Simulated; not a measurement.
## Run report: SF6, single-point calculation

The run: single-point calculation of SF6 (7 atoms in the cell). Method and program: DFT PBE, scalar-relativistic, plane waves, PAW, no spin polarisation.

The structure derives from a Materials Project entry. Figures and captions count atoms from 1; the log counts them from 0 in places.

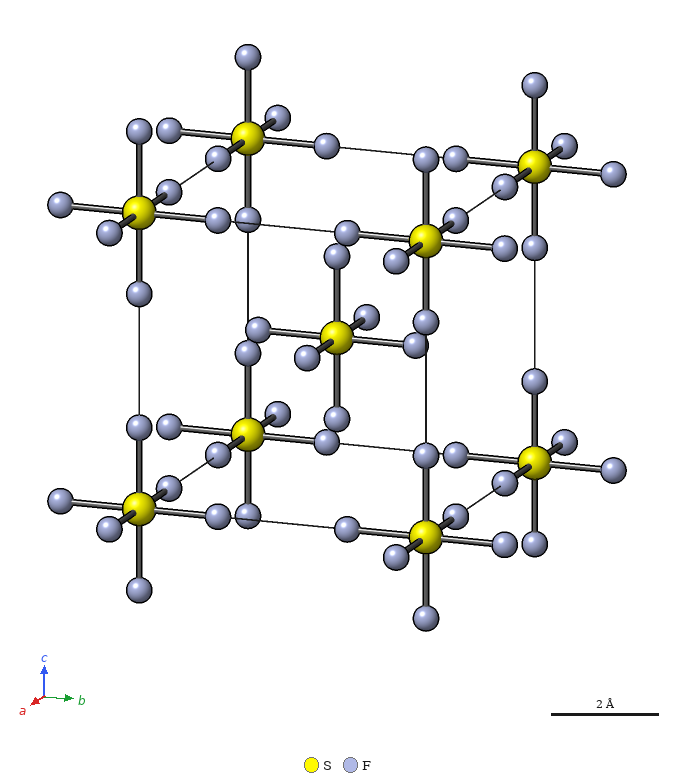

Figure 1. The input geometry (ball-and-stick view of the cell 2 times as large as that of the calculation, set on its symmetry axes, seen slightly off an axis). An atom can appear more than once, as a periodic image. Near neighbours in the periodic cell (some may lie outside the picture): S has 6 F at 1.58 Å; F has 1 S at 1.58 Å.

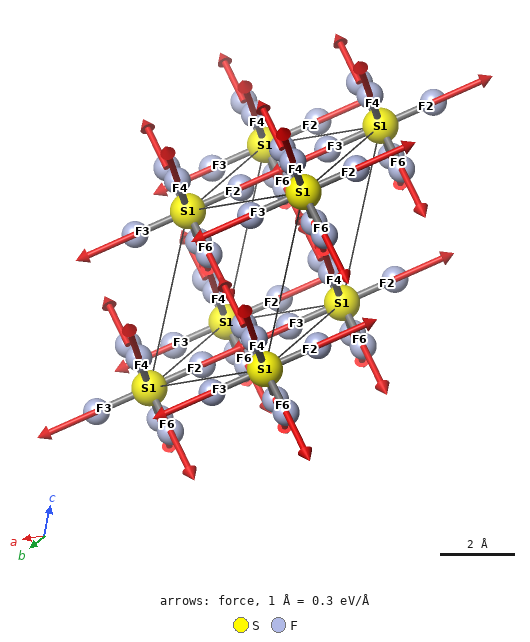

Figure 2. Forces on the atoms as red arrows (ball-and-stick view of the cell of the calculation, seen at an oblique angle; atoms are numbered from 1 in the order of the input). The largest act on all 6 F atoms (0.53 eV/Å). The geometry is not a stationary point of this energy.

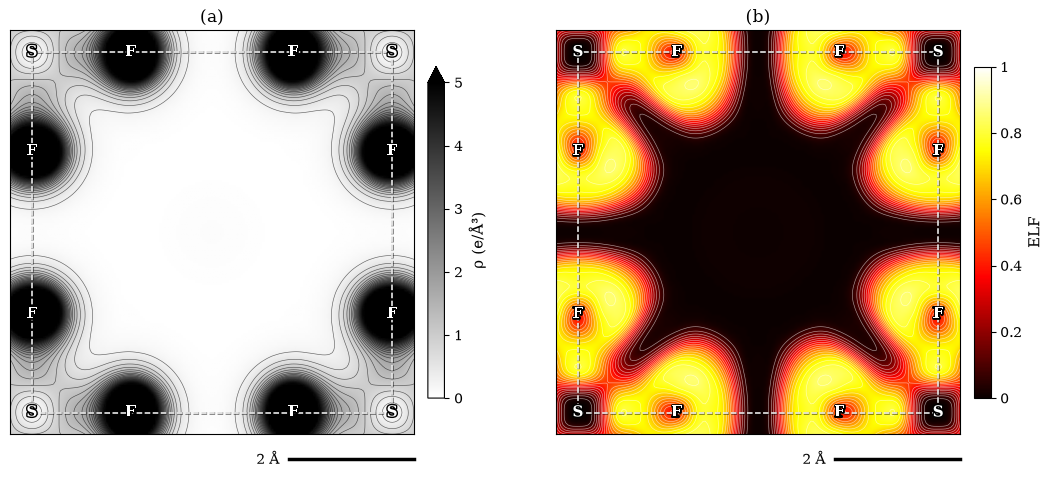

Figure 3. (a) valence pseudo-density; (b) ELF on the (001) plane of the conventional cell. The section cuts through S and F sites. S–F (1.58 Å): ρ at the midpoint is about 1.7 e/Å³; the ELF peaks at about 0.80 between the atoms, which marks a shared but strongly polarised pair. Away from the nuclei the density in this plane falls to 0.006 e/Å³ at its lowest. Core electrons are frozen (PAW), so the fields are smoothed inside the atomic spheres.

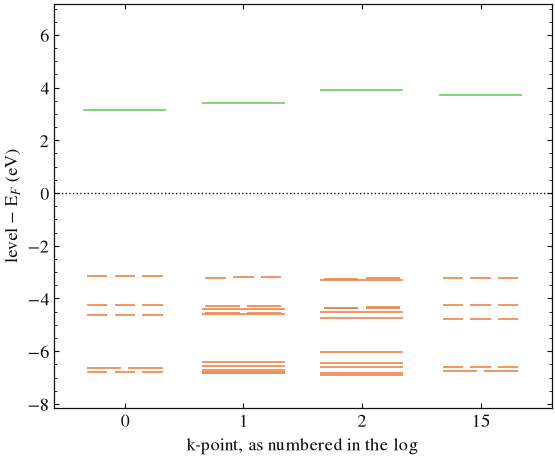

Figure 4. Kohn–Sham levels near the Fermi level (dotted) at the few k-points that the log prints; levels within 0.02 eV of each other stand side by side. Among these points the highest filled and lowest empty levels are 6.33 eV apart, which is the gap on the mesh.

The input that produced these results follows, with the program's output.

Input file:
```yaml
crystal:
  lattice:
    - [-2.8735047362, 2.8735047362, 2.8735047362]
    - [2.8735047362, -2.8735047362, 2.8735047362]
    - [2.8735047362, 2.8735047362, -2.8735047362]
  atoms:
    - { symbol: S, position: [0.0, 0.0, 0.0] }
    - { symbol: F, position: [0.72562721, 0.72562721, 0.0] }
    - { symbol: F, position: [0.27437279, 0.27437279, 0.0] }
    - { symbol: F, position: [0.0, 0.27437279, 0.27437279] }
    - { symbol: F, position: [0.0, 0.72562721, 0.72562721] }
    - { symbol: F, position: [0.72562721, 0.0, 0.72562721] }
    - { symbol: F, position: [0.27437279, 0.0, 0.27437279] }
basis:
  ecutwfc: 500
  fft_grid_basis: typed
kpoints:
  mp_grid: { grid: [6, 6, 6] }
hamiltonian:
  xc: pbe
  pseudopotentials: { kind: paw }
scf:
  occupations: { method: gaussian, width: 0.05 }
output:
  forces: true
  stress: true
  eigenvalues: true
  bader: true
  write_density: true
  volumetric_format: npy
  elf: true
```

Command:
```bash
dft run input.yaml --threads 2 --pin off --max-ram 4096MiB --backend cpu --events-out ev --progress --plain --runs-dir out
```

What the program printed:
```
Engine: dft, x86_64-unknown-linux-gnu
Pseudopotentials: kind: paw
Pseudopotential: S, paw, valence charge 6, recommended cutoff 420 eV (normal), S.paw
Pseudopotential: F, paw, valence charge 7, recommended cutoff 420 eV (normal), F.paw
Functional definition: PBE
  parameter kappa = 0.804
  parameter beta = 0.06672455060314922
  exchange = pbe_x(kappa = kappa, mu = beta*pi^2/3)
  correlation = pbe_c(beta = beta)
Crystal: 7 atoms, lattice volume = 94.906 Å³
Basis set: ecut = 500 eV, 2347 PW (Γ), exchange–correlation on 80×80×80 points (8 copies of the dense FFT grid, shifted against one another)
Bands: 31, of which v1, the nominal top of the filled ones, is band 24 counted from 1 (23 counted from 0)
Symmetry: 48 space group operations
Space group: Im-3m (ITA 229), of the structure as read, at distance tolerance 4.6e-5 Å
k-points: 16 of 216
Non-local potential: S, projectors of the file, l = 0: 2, l = 1: 2, l = 2: 2
Non-local potential: F, projectors of the file, l = 0: 2, l = 1: 2, l = 2: 1
PAW form: soft (Blöchl's): semilocal exchange-correlation on the pseudo side does not see the compensation charge
PAW one-centre angular grid: S, 110 points (default); XC on 64 Gauss nodes
PAW one-centre angular grid: F, 110 points (default); XC on 64 Gauss nodes
Initial density: superposition of atomic densities (neutral atoms: chi_scale 0, normalization atom), corrected by the library's trained network
Initial wavefunctions: pseudopotential atomic-orbital guess
Functional: x = pbe(κ = 0.804, μ = 0.2195149727645171), c = pbe(β = 0.06672455060314922)
SCF iter   1: F=—  HF=-5747.763811 eV  |F-HF|=—  |Δ(HF+E_count)|=         —  Δρ=6.68e-3  dr2=9.05e-3  ethr=1.77e-3  ⟨swp⟩=7.6  Hψ=2724  notcnv=0  defer=13
preconditioner: auto → Resta (q_TF=auto, 2.435 Å⁻¹)  ε∞=2.8  [insulator: Δε(μ)=6.374 eV  Ē_g=19.822 eV  σ=0.050 eV  W_gap=1.00  n_scr=18 (ndim 8)  ℏωp=26.4 eV  f_vac=0.322  D(μ)=0.00/eV (n_scr^D=0)  ε∞_Penn≈2.8]
SCF iter   2: F=—  HF=-5747.764304 eV  |F-HF|=—  |Δ(HF+E_count)|=   4.94e-4  Δρ=3.35e-3  dr2=2.37e-3  ethr=1.89e-5  ⟨swp⟩=2.0  Hψ=697  notcnv=0  defer=26
SCF iter   3: F=—  HF=-5747.768038 eV  |F-HF|=—  |Δ(HF+E_count)|=   3.73e-3  Δρ=5.75e-4  dr2=2.04e-4  ethr=4.95e-6  ⟨swp⟩=2.4  Hψ=771  notcnv=0  defer=26
SCF iter   4: F=—  HF=-5747.767993 eV  |F-HF|=—  |Δ(HF+E_count)|=   4.53e-5  Δρ=1.18e-4  dr2=1.17e-5  ethr=4.25e-7  ⟨swp⟩=2.1  Hψ=727  notcnv=0  defer=26
SCF iter   5: F=—  HF=-5747.767953 eV  |F-HF|=—  |Δ(HF+E_count)|=   3.97e-5  Δρ=3.12e-5  dr2=9.84e-7  ethr=2.45e-8  ⟨swp⟩=2.9  Hψ=899  notcnv=0  defer=26
SCF iter   6: F=-5747.767953 eV  HF=-5747.767953 eV  |F-HF|=2.34e-8  |Δ(HF+E_count)|=   4.20e-7  Δρ=5.73e-6  dr2=2.10e-8  ethr=2.08e-10  ⟨swp⟩=8.4  Hψ=2584  notcnv=0
SCF 1 converged in 6 iterations: F = -5747.767953 eV  dr2 = 2.10e-8
  greatest PAW one-centre occupation: 0.937 electrons in one spin orbital (limit 2), on the F atom at site 2 (counted from 0), in its partial waves of l = 0
SCF converged after 6 iterations
Free energy (F): -5747.767953 eV
Harris-Foulkes:  -5747.767953 eV  (|F-HF|=2.34e-8)
Internal energy: -5747.767953 eV  (E = F + TS)
E sigma→0 (E₀):  -5747.767953 eV
Fermi energy:    1.403826 eV
--- Per-component energies (eV) ---
  E_band       = -462.719949
  E_kinetic    = 1357.885224
  E_local      = -4804.536270  (includes V_loc(G=0)·N_el)
  E_nonlocal   = 465.832712
  E_hartree    = 1810.232478
  E_xc         = -574.266928
  E_vxc        = -699.889541  (∫ρ·V_xc dr)
  E_paw        = -1804.046309  (= ΣΔE_a)
  E_vpaw       = -402.482350  (= ΣTr[D̂ρ^β])
  E_aug_tail   = 0.006473  (compensation charges beyond the density's cutoff)
  E_ewald      = -2198.875333
  E_smearing   = -0.000000  (= −TS)
  E_closure    = 0.000000  (closes the sum)
  Σ components = -5747.767953   (vs F -5747.767953, Δ=0.00e0)
--- Forces (eV/Å), atoms counted from 1 ---
  atom   1  S     -0.00000000     0.00000000     0.00000000
  atom   2  F      0.00000000     0.00000000    -0.53255256
  atom   3  F      0.00000000     0.00000000     0.53255256
  atom   4  F      0.53255256    -0.00000000    -0.00000000
  atom   5  F     -0.53255256     0.00000000     0.00000000
  atom   6  F     -0.00000000    -0.53255256    -0.00000000
  atom   7  F      0.00000000     0.53255256     0.00000000
  max |Σ_I F_I| component: 2.22e-16 eV/Å
--- Stress (GPa, compression-positive) ---
        4.611016      -0.000000      -0.000000
        0.000000       4.611016       0.000000
        0.000000       0.000000       4.611016
  P = ⅓ Tr σ = 4.6110 GPa (46.110 kbar)
--- Band table (eV; the first three rows and the last of 16) ---
  k-point 0: bands = ["-27.2510", "-23.9779", "-23.9779", "-23.9779", "-22.7397", "-22.7397", "-12.4726", "-8.0198", "-8.0198", "-8.0198", "-5.3704", "-5.3704", "-5.3704", "-5.2258", "-5.2258", "-3.2299", "-3.2299", "-3.2299", "-2.8563", "-2.8563", "-2.8563", "-1.7618", "-1.7618", "-1.7618", "4.5691", "8.9024", "10.5257", "10.5257", "10.5257", "14.8014", "14.8014"]
  k-point 1: bands = ["-27.2401", "-24.0042", "-23.9946", "-23.9791", "-22.7354", "-22.7167", "-12.3845", "-8.1624", "-8.1515", "-8.0168", "-5.4186", "-5.3924", "-5.3190", "-5.1655", "-5.0221", "-3.1861", "-3.1422", "-3.1379", "-3.0121", "-2.8859", "-2.8793", "-1.8040", "-1.7864", "-1.7862", "4.8071", "9.0780", "10.3121", "10.4169", "10.5406", "13.6945", "14.1377"]
  k-point 2: bands = ["-27.2178", "-24.0565", "-24.0263", "-23.9816", "-22.7273", "-22.6723", "-12.1953", "-8.4164", "-8.4072", "-8.0105", "-5.5069", "-5.4298", "-5.2106", "-5.0434", "-4.6403", "-3.3387", "-3.0931", "-2.9653", "-2.9504", "-2.9420", "-2.9315", "-1.9004", "-1.8441", "-1.8358", "5.3006", "9.3910", "9.9004", "10.3753", "10.5702", "12.3103", "13.6024"]
  k-point 15: bands = ["-27.2090", "-23.9879", "-23.9879", "-23.9879", "-22.7794", "-22.7794", "-12.2795", "-8.0156", "-8.0156", "-8.0156", "-5.3647", "-5.3647", "-5.2088", "-5.2088", "-5.2088", "-3.3783", "-3.3783", "-3.3783", "-2.8296", "-2.8296", "-2.8296", "-1.8187", "-1.8187", "-1.8187", "5.1087", "10.4057", "10.4057", "10.4057", "12.2326", "12.2326", "12.3656"]
--- Bader charges: 7 sites ---
  site symbol  charge [e]  shift [e]
     0      S      3.9517     0.0269
     1      F     -0.6586     0.0045
     2      F     -0.6586     0.0045
     3      F     -0.6586     0.0045
     4      F     -0.6586     0.0045
     5      F     -0.6586     0.0045
     6      F     -0.6586     0.0045
  estimated error of the sums over rays = 1.2e-4 e
```

Summary:

| quantity | value |
| --- | --- |
| outcome | converged |
| space group (tolerance 0.01 Å) | Im-3m (229) |
| electrons treated | 48 |
| free energy | −5747.7680 eV |
| Fermi energy | 1.404 eV |
| gap on the k-point mesh | 6.33 eV |
| pressure | 4.61 GPa |
| largest force (length of the vector) | 0.533 eV/Å |
| hardware | 2 threads of AMD EPYC (Zen 3), 189 GiB of memory available, shared host |
| wall time | 32 s (CPU time 62 s) |
| peak memory | 0.41 GiB |
